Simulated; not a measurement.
Single-point calculation of Si₂HBr

Si₂HBr, computed with RKS PBE-D4/def2-TZVPP.

The geometry is a minimum found at another level. The geometry comes from this level: PBE0-D4/def2-TZVP.

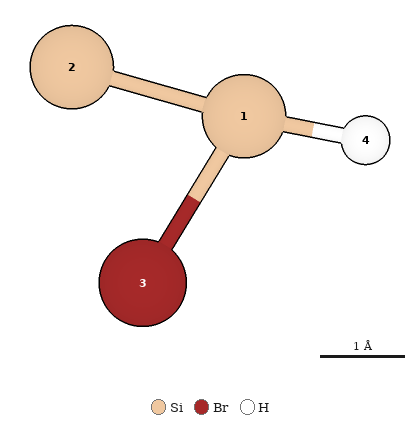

Fig. 1: The structure (ball-and-stick view, seen at an oblique angle; atoms are numbered from 1 in the order of the input).

Input file
```yaml
crystal:
  periodic: [false, false, false]
  atoms:
    - {symbol: Si, position_ang: [-0.397248, 0.000177, -0.479204]}
    - {symbol: Si, position_ang: [0.470078, -1.830333, 0.242870]}
    - {symbol: Br, position_ang: [0.975149, 0.631795, 1.305168]}
    - {symbol: H, position_ang: [-1.047978, 1.198351, -1.068843]}
basis:
  gaussian: {orbitals: def2-TZVPP}
hamiltonian: {xc: pbe, dispersion: d4}
```

Command:
```bash
dft run in.yaml --threads 2 --pin off --events-out ev --progress --plain --max-ram 4352MiB
```

Log
```
Functional definition: PBE
  name "PBE"
  cite "Perdew, Burke & Ernzerhof, Phys. Rev. Lett. 77, 3865 (1996) doi:10.1103/PhysRevLett.77.3865"
  parent pbe
  parameter kappa = 0.804
  parameter beta = 0.06672455060314922
  exchange = pbe_x(kappa = kappa, mu = beta*pi^2/3)
  correlation = pbe_c(beta = beta)
1011 factors; their error is unknown
mean field evaluation 1: about -85796.7418 eV, gradient 2.2e1 eV
mean field evaluation 2: about -85794.8355 eV, gradient 3.3e1 eV
mean field evaluation 4: about -85797.9940 eV, gradient 7.3e0 eV
mean field evaluation 8: about -85798.2254 eV, gradient 1.3e-1 eV
mean field evaluation 16: about -85798.1714 eV, gradient 7.1e-5 eV
mean field -85798.17139822 eV, -3153.0246427953 hartree, gradient 7.1e-5 eV, S^2 0.000000; 0 other end points of the search recorded, 0 dependent functions left out
reference -85798.17143109 eV, -3153.0246440032 hartree; 32, 32 occupied and 114, 114 virtual orbitals, 1011 factors
Total energy: -85798.31899966 eV, -3153.0300670481 hartree
```

Key numbers

- outcome: converged
- total energy: −85798.3190 eV
- mean-field energy: −85798.1714 eV
- dispersion energy: −0.1476 eV
- SCF solution under orbital rotations: stable
- hardware: 2 threads of Arm Neoverse V1, 23 GiB of memory available, shared host
- wall time: 1.4 s (CPU time 2.6 s)
- peak memory: 0.17 GiB
